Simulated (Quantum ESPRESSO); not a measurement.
# Monolayer T-ZrS2, strain +3 %: surface electronic structure, part 2 of 3

How far below the vacuum do the levels of monolayer T-ZrS2, strain +3 % lie, and where along the normal do they sit?

Quantum ESPRESSO 7.5; DFT, PBEsol, plane waves, ultrasoft GBRV pseudopotentials, scalar-relativistic.

So far: The starting structure; Relaxation.

### 3. Self-consistent run

The self-consistent run comes first.

Input file scf.in:

```
&control
  calculation = 'scf'
  prefix = 'pes'
  outdir = './tmp'
  pseudo_dir = './pp'
  tprnfor = .true.
/
&system
  ibrav = 0
  nat = 3
  ntyp = 2
  ecutwfc = 40.0
  ecutrho = 200.0
  occupations = 'smearing'
  nbnd = 20
  smearing = 'fd'
  degauss = 0.00147
/
&electrons
  conv_thr = 1.8e-08
  mixing_beta = 0.3
  electron_maxstep = 120
  mixing_mode = 'local-TF'
/
ATOMIC_SPECIES
S 32.0600 s_pbesol_v1.4.uspp.F.UPF
Zr 91.2240 zr_pbesol_v1.uspp.F.UPF
CELL_PARAMETERS angstrom
 3.738898920 0.000000000 0.000000000
 -1.869449460 3.237979940 0.000000000
 0.000000000 0.000000000 17.915640830
ATOMIC_POSITIONS crystal
S 0.333333330 0.666666670 0.577645410
Zr 0.000000000 0.000000000 0.500000000
S 0.666666670 0.333333330 0.422354590
K_POINTS automatic
12 12 1 0 0 0
```

Run with:

```bash
OMP_NUM_THREADS=1 mpirun -n 4 pw.x -nk 4 -in scf.in > scf.out
```

The program printed:

```text
[banner, memory and clock lines left out]
Program PWSCF v.7.5 starts

          URL

     Message from routine setup:
     using ibrav=0 with symmetry is DISCOURAGED, use correct ibrav instead

     G-vector sticks info

     bravais-lattice index     =            0
     lattice parameter (alat)  =       7.0655  a.u.
     unit-cell volume          =    1463.6823 (a.u.)^3
     number of atoms/cell      =            3
     number of atomic types    =            2
     number of electrons       =        24.00
     number of Kohn-Sham states=           20
     kinetic-energy cutoff     =      40.0000  Ry
     charge density cutoff     =     200.0000  Ry
     scf convergence threshold =      1.8E-08
     mixing beta               =       0.3000
     number of iterations used =            8  local-TF  mixing
     Exchange-correlation= SLA  PW   PSX  PSC
                           (   1   4  10   8   0   0   0)

     celldm(1)=   7.065495  celldm(2)=   0.000000  celldm(3)=   0.000000
     celldm(4)=   0.000000  celldm(5)=   0.000000  celldm(6)=   0.000000

     crystal axes: (cart. coord. in units of alat)
               a(1) = (   1.000000   0.000000   0.000000 )
               a(2) = (  -0.500000   0.866025   0.000000 )
               a(3) = (   0.000000   0.000000   4.791689 )

     reciprocal axes: (cart. coord. in units 2 pi/alat)
               b(1) = (  1.000000  0.577351 -0.000000 )
               b(2) = (  0.000000  1.154701  0.000000 )
               b(3) = (  0.000000 -0.000000  0.208695 )

     PseudoPot. # 1 for S  read from file:
     ./pp/s_pbesol_v1.4.uspp.F.UPF
     Pseudo is Ultrasoft + core correction, Zval =  6.0
     Generated by new atomic code, or converted to UPF format
     Using radial grid of  907 points,  6 beta functions with:
                l(1) =   0
                l(2) =   0
                l(3) =   1
                l(4) =   1
                l(5) =   2
                l(6) =   2
     Q(r) pseudized with  8 coefficients,  rinner =    1.300   1.300   1.300
                                                       1.300   1.300

     PseudoPot. # 2 for Zr read from file:
     ./pp/zr_pbesol_v1.uspp.F.UPF
     Pseudo is Ultrasoft + core correction, Zval = 12.0
     Generated by new atomic code, or converted to UPF format
     Using radial grid of  887 points,  6 beta functions with:
                l(1) =   0
                l(2) =   0
                l(3) =   1
                l(4) =   1
                l(5) =   2
                l(6) =   2
     Q(r) pseudized with  6 coefficients,  rinner =    1.200   1.200   1.200
                                                       1.200   1.200

     atomic species   valence    mass     pseudopotential
     S                 6.00    32.06000     S ( 1.00)
     Zr               12.00    91.22400     Zr( 1.00)

     12 Sym. Ops., with inversion, found

   Cartesian axes

     site n.     atom                  positions (alat units)
         1        S      tau(   1) = (  -0.0000000   0.5773500   2.7678972  )
         2        Zr     tau(   2) = (   0.0000000   0.0000000   2.3958445  )
         3        S      tau(   3) = (   0.5000000   0.2886750   2.0237918  )

     number of k points=    19  Fermi-Dirac smearing, width (Ry)=  0.0015
                       cart. coord. in units 2pi/alat
        k(    1) = (   0.0000000   0.0000000   0.0000000), wk =   0.0138889
        k(    2) = (   0.0000000   0.0962251   0.0000000), wk =   0.0833333
        k(    3) = (   0.0000000   0.1924502   0.0000000), wk =   0.0833333
        k(    4) = (   0.0000000   0.2886753   0.0000000), wk =   0.0833333
        k(    5) = (   0.0000000   0.3849004   0.0000000), wk =   0.0833333
        k(    6) = (   0.0000000   0.4811254   0.0000000), wk =   0.0833333
        k(    7) = (   0.0000000  -0.5773505   0.0000000), wk =   0.0416667
        k(    8) = (   0.0833333   0.1443376   0.0000000), wk =   0.0833333
        k(    9) = (   0.0833333   0.2405627   0.0000000), wk =   0.1666667
        k(   10) = (   0.0833333   0.3367878   0.0000000), wk =   0.1666667
        k(   11) = (   0.0833333   0.4330129   0.0000000), wk =   0.1666667
        k(   12) = (   0.0833333   0.5292380   0.0000000), wk =   0.1666667
        k(   13) = (   0.1666667   0.2886753   0.0000000), wk =   0.0833333
        k(   14) = (   0.1666667   0.3849004   0.0000000), wk =   0.1666667
        k(   15) = (   0.1666667   0.4811254   0.0000000), wk =   0.1666667
        k(   16) = (   0.1666667   0.5773505   0.0000000), wk =   0.0833333
        k(   17) = (   0.2500000   0.4330129   0.0000000), wk =   0.0833333
        k(   18) = (   0.2500000   0.5292380   0.0000000), wk =   0.1666667
        k(   19) = (   0.3333333   0.5773505   0.0000000), wk =   0.0277778

     Dense  grid:    69825 G-vectors     FFT dimensions: (  32,  32, 160)

     Smooth grid:    50099 G-vectors     FFT dimensions: (  30,  30, 144)

     Initial potential from superposition of free atoms

     starting charge      23.9980, renormalised to      24.0000

     negative rho (up, down):  6.141E-02 0.000E+00
     Starting wfcs are   21 randomized atomic wfcs

     per-process dynamical memory:    58.0 Mb

     Self-consistent Calculation

     iteration #  1     ecut=    40.00 Ry     beta= 0.30
     Davidson diagonalization with overlap
     ethr =  1.00E-02,  avg # of iterations =  5.7

     Threshold (ethr) on eigenvalues was too large:
     Diagonalizing with lowered threshold

     Davidson diagonalization with overlap
     ethr =  8.13E-04,  avg # of iterations =  1.5

     negative rho (up, down):  6.113E-02 0.000E+00

     total energy              =    -147.52268922 Ry
     estimated scf accuracy    <       0.19929509 Ry

     iteration #  2     ecut=    40.00 Ry     beta= 0.30
     Davidson diagonalization with overlap
     ethr =  8.30E-04,  avg # of iterations =  1.1

     negative rho (up, down):  6.164E-02 0.000E+00

     total energy              =    -147.47644663 Ry
     estimated scf accuracy    <       0.10982273 Ry

     iteration #  3     ecut=    40.00 Ry     beta= 0.30
     Davidson diagonalization with overlap
     ethr =  4.58E-04,  avg # of iterations =  4.9

     negative rho (up, down):  6.287E-02 0.000E+00

     total energy              =    -147.49392334 Ry
     estimated scf accuracy    <       0.01066330 Ry

     iteration #  4     ecut=    40.00 Ry     beta= 0.30
     Davidson diagonalization with overlap
     ethr =  4.44E-05,  avg # of iterations =  7.4

     negative rho (up, down):  6.414E-02 0.000E+00

     total energy              =    -147.49269084 Ry
[...]
Davidson diagonalization with overlap
     ethr =  4.67E-06,  avg # of iterations =  6.1

     negative rho (up, down):  6.355E-02 0.000E+00

     total energy              =    -147.49334628 Ry
     estimated scf accuracy    <       0.00086265 Ry

     iteration #  7     ecut=    40.00 Ry     beta= 0.30
     Davidson diagonalization with overlap
     ethr =  3.59E-06,  avg # of iterations =  7.4

     negative rho (up, down):  6.366E-02 0.000E+00

     total energy              =    -147.49352088 Ry
     estimated scf accuracy    <       0.00044126 Ry

     iteration #  8     ecut=    40.00 Ry     beta= 0.30
     Davidson diagonalization with overlap
     ethr =  1.84E-06,  avg # of iterations =  1.7

     negative rho (up, down):  6.545E-02 0.000E+00

     total energy              =    -147.49333761 Ry
     estimated scf accuracy    <       0.00068979 Ry

     iteration #  9     ecut=    40.00 Ry     beta= 0.30
     Davidson diagonalization with overlap
     ethr =  1.84E-06,  avg # of iterations =  5.7

     negative rho (up, down):  6.448E-02 0.000E+00

     total energy              =    -147.49348975 Ry
     estimated scf accuracy    <       0.00007534 Ry

     iteration # 10     ecut=    40.00 Ry     beta= 0.30
     Davidson diagonalization with overlap
     ethr =  3.14E-07,  avg # of iterations =  5.9

     negative rho (up, down):  6.406E-02 0.000E+00

     total energy              =    -147.49347945 Ry
     estimated scf accuracy    <       0.00012512 Ry

     iteration # 11     ecut=    40.00 Ry     beta= 0.30
     Davidson diagonalization with overlap
     ethr =  3.14E-07,  avg # of iterations =  7.8

     negative rho (up, down):  6.381E-02 0.000E+00

     total energy              =    -147.49349451 Ry
     estimated scf accuracy    <       0.00000156 Ry

     iteration # 12     ecut=    40.00 Ry     beta= 0.30
     Davidson diagonalization with overlap
     ethr =  6.50E-09,  avg # of iterations =  4.5

     negative rho (up, down):  6.380E-02 0.000E+00

     total energy              =    -147.49349661 Ry
     estimated scf accuracy    <       0.00000066 Ry

     iteration # 13     ecut=    40.00 Ry     beta= 0.30
     Davidson diagonalization with overlap
     ethr =  2.76E-09,  avg # of iterations =  5.8

     negative rho (up, down):  6.379E-02 0.000E+00

     total energy              =    -147.49349677 Ry
     estimated scf accuracy    <       0.00000017 Ry

     iteration # 14     ecut=    40.00 Ry     beta= 0.30
     Davidson diagonalization with overlap
     ethr =  7.03E-10,  avg # of iterations =  1.3

     negative rho (up, down):  6.381E-02 0.000E+00

     total energy              =    -147.49349675 Ry
     estimated scf accuracy    <       0.00000010 Ry

     iteration # 15     ecut=    40.00 Ry     beta= 0.30
     Davidson diagonalization with overlap
     ethr =  4.19E-10,  avg # of iterations =  2.0

     negative rho (up, down):  6.381E-02 0.000E+00

     End of self-consistent calculation

          k = 0.0000 0.0000 0.0000 (  6219 PWs)   bands (ev):

   -51.0967 -29.1860 -29.0442 -29.0442 -14.6215 -13.3713  -5.8679  -5.0837
    -5.0837  -2.9621  -2.3491  -2.3491  -0.6930  -0.6930   0.4666   3.1062
     3.1062   3.2436   3.7058   3.9975

          k = 0.0000 0.0962 0.0000 (  6205 PWs)   bands (ev):

   -51.0957 -29.1827 -29.0597 -29.0475 -14.5527 -13.3876  -5.7876  -5.1906
    -5.0372  -2.8455  -2.7660  -2.5490  -0.6022  -0.4478   0.5616   2.6655
     3.0401   3.4385   4.0016   4.3408

          k = 0.0000 0.1925 0.0000 (  6238 PWs)   bands (ev):

   -51.0929 -29.1740 -29.1018 -29.0565 -14.3613 -13.4305  -5.5813  -5.3705
    -4.9174  -3.6744  -2.9142  -2.5713  -0.5998   0.0316   0.7788   2.2272
     2.9314   3.9049   4.3907   4.7263

          k = 0.0000 0.2887 0.0000 (  6258 PWs)   bands (ev):

   -51.0891 -29.1655 -29.1551 -29.0688 -14.0959 -13.4784  -5.6033  -5.2414
    -4.7833  -4.4455  -3.2070  -2.5802  -0.7136   0.4581   0.9774   2.2541
     2.9330   4.4213   4.8101   5.2158

          k = 0.0000 0.3849 0.0000 (  6248 PWs)   bands (ev):

   -51.0853 -29.2156 -29.1489 -29.0810 -13.8610 -13.4737  -5.8953  -5.2007
    -4.7089  -4.5218  -3.3391  -2.8937  -0.8366   0.7211   1.0770   2.8044
     3.0886   4.4407   5.3122   5.6191

          k = 0.0000 0.4811 0.0000 (  6270 PWs)   bands (ev):

   -51.0826 -29.2560 -29.1401 -29.0899 -13.7806 -13.3598  -6.3051  -5.0774
    -4.7050  -4.3251  -3.3439  -3.2268  -0.9272   0.8476   1.0784   3.2824
     3.5684   4.1974   5.1271   6.1032

          k = 0.0000-0.5774 0.0000 (  6276 PWs)   bands (ev):

   -51.0816 -29.2707 -29.1368 -29.0932 -13.7751 -13.2890  -6.4754  -4.9423
    -4.7142  -4.3356  -3.3282  -3.3155  -0.9649   0.8858   1.0554   3.3669
     4.0060   4.0946   4.9367   6.2296

          k = 0.0833 0.1443 0.0000 (  6215 PWs)   bands (ev):

   -51.0938 -29.1767 -29.0878 -29.0544 -14.4223 -13.4174  -5.6363  -5.3314
    -4.9628  -3.3622  -2.9225  -2.6090  -0.3431  -0.3294   0.7339   2.3703
     2.8278   3.7979   4.2764   4.6430

          k = 0.0833 0.2406 0.0000 (  6235 PWs)   bands (ev):

[...]
2.6620   4.3009   4.7046   5.1483

          k = 0.0833 0.3368 0.0000 (  6251 PWs)   bands (ev):

[...]
2.8595   4.7864   5.1160   5.6291

          k = 0.0833 0.4330 0.0000 (  6245 PWs)   bands (ev):

[...]
3.3836   4.6540   5.5253   5.7430

          k = 0.0833 0.5292 0.0000 (  6268 PWs)   bands (ev):

[...]
3.8647   4.4762   5.1375   6.4122

          k = 0.1667 0.2887 0.0000 (  6235 PWs)   bands (ev):

[...]
2.6940   4.8177   5.1526   5.7100

          k = 0.1667 0.3849 0.0000 (  6252 PWs)   bands (ev):

[...]
3.2582   5.2921   5.5388   6.1385

          k = 0.1667 0.4811 0.0000 (  6259 PWs)   bands (ev):

[...]
3.6556   5.1615   5.7355   6.1800

          k = 0.1667 0.5774 0.0000 (  6277 PWs)   bands (ev):

   -51.0807 -29.2506 -29.1344 -29.1297 -13.6623 -13.3487  -6.1748  -5.3045
    -4.4361  -4.3263  -3.9776  -3.3981  -0.4115   0.8726   0.8798   2.8149
     3.7095   5.1119   5.5852   6.9170

          k = 0.2500 0.4330 0.0000 (  6245 PWs)   bands (ev):

   -51.0816 -29.2265 -29.1429 -29.1328 -13.5462 -13.5343  -5.7712  -5.4585
    -4.7315  -4.1994  -4.1788  -3.2239  -0.0851   0.5555   0.9408   2.4845
     3.5644   5.6729   5.9127   6.4031

          k = 0.2500 0.5292 0.0000 (  6275 PWs)   bands (ev):

   -51.0802 -29.2281 -29.1618 -29.1329 -13.5559 -13.4246  -5.8289  -5.4380
    -4.9094  -4.1349  -4.0202  -3.5134  -0.1574   0.7579   0.9121   2.6887
     3.4238   5.8427   6.2412   6.4928

          k = 0.3333 0.5774 0.0000 (  6315 PWs)   bands (ev):

   -51.0797 -29.1995 -29.1995 -29.1315 -13.4727 -13.4727  -5.4802  -5.4802
    -5.3744  -3.9560  -3.9560  -3.7318  -0.1364   0.8661   0.8661   2.9751
     2.9751   6.4714   6.7111   6.7112

     the Fermi energy is    -1.5538 ev

!    total energy              =    -147.49349677 Ry
     estimated scf accuracy    <          4.4E-10 Ry
     smearing contrib. (-TS)   =      -0.00000000 Ry
     internal energy E=F+TS    =    -147.49349677 Ry

     The total energy is F=E-TS. E is the sum of the following terms:
     one-electron contribution =    -602.95891527 Ry
     hartree contribution      =     301.57558057 Ry
     xc contribution           =     -34.33188818 Ry
     ewald contribution        =     188.22172611 Ry

     convergence has been achieved in  15 iterations

     negative rho (up, down):  6.381E-02 0.000E+00

     Forces acting on atoms (cartesian axes, Ry/au):

     atom    1 type  1   force =     0.00000000    0.00000000    0.00170172
     atom    2 type  2   force =     0.00000000   -0.00000000    0.00000000
     atom    3 type  1   force =     0.00000000   -0.00000000   -0.00170172

     Total force =     0.002407     Total SCF correction =     0.000048

     XML data file, charge density, pseudopotentials, collected wavefunctions

                                        0.00s GPU  (     484 calls)
```

It took 20 s on 4 MPI ranks of AMD EPYC 9R14 (Zen 4), shared host; 78 s of CPU time.

Numbers from this step:

| Property | Result |
| --- | --- |
| free energy | -2006.7513 eV |
| Fermi energy | -1.554 eV |
| gap on the k-mesh | 1.384 eV |

### 4. Planar potential and vacuum level

pp.x writes the bare plus Hartree potential and average.x takes its planar mean, whose flat part in the vacuum is the vacuum level.

Input file pp.in:

```
&inputpp
  prefix = 'pes'
  outdir = './tmp'
  filplot = 'v.dat'
  plot_num = 11
/
```

Input file average.in:

```
1
v.dat
1.0
400
3
3.779
```

Run with:

```bash
OMP_NUM_THREADS=1 pp.x -in pp.in > pp.out
OMP_NUM_THREADS=1 average.x < average.in > average.out
```

The program printed:

```text
[banner, memory and clock lines left out]
Program POST-PROC v.7.5 starts

          URL

     ./tmp/pes.save/

     IMPORTANT: XC functional enforced from input :
     Exchange-correlation= PBESOL
                           (   1   4  10   8   0   0   0)
     Any further DFT definition will be discarded
     Please, verify this is what you really want

     G-vector sticks info

     negative rho (up, down):  6.381E-02 0.000E+00

     Calling punch_plot, plot_num =  11
     Writing data to file  v.dat
     Message from routine chdens:
     namelist plot not found or invalid, exiting
```

It took 3.8 s on 1 MPI rank.

This step gave:

```
ionisation potential, upper face                                    : 6.563 eV
upper vacuum level less the lowest empty level (Kohn–Sham affinity) : 5.179 eV
ionisation potential, lower face                                    : 6.563 eV
```

From the valence-band maximum. Table of planar mean, electrostatic potential by z:

| z (Å) | planar mean, electrostatic potential (eV) |
| --- | --- |
| 0 | 6.56 |
| 1 | 6.56 |
| 2 | 6.56 |
| 3 | 6.56 |
| 4 | 6.56 |
| 5 | 6.55 |
| 6 | 6.30 |
| 7 | 0.290 |
| 8 | -6.59 |
| 9 | -18.7 |
| 10 | -7.29 |
| 11 | 1.69 |
| 12 | 6.36 |
| 13 | 6.55 |
| 14 | 6.56 |
| 15 | 6.56 |
| 16 | 6.56 |
| 17 | 6.56 |

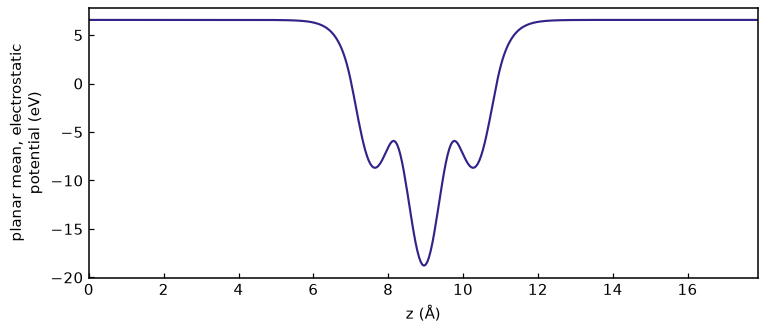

Planar mean, electrostatic potential, plotted against z.

(Continued in part 3 of 3.)

[Logs are printed without paths, hosts, clocks, repeated set-up lines and the standing remarks that a program may print on its own settings, such as how far it seeks lower states.]

[Hosts, paths, dates, database ids (printed as entryN), source tags and the programs' standing remarks are cut or masked in the printed files.]

[Maps of the electrostatic potential energy from the unnamed code leave out the sawtooth potential of an applied field or a dipole correction, so their vacuum need not be flat; work functions include it.]
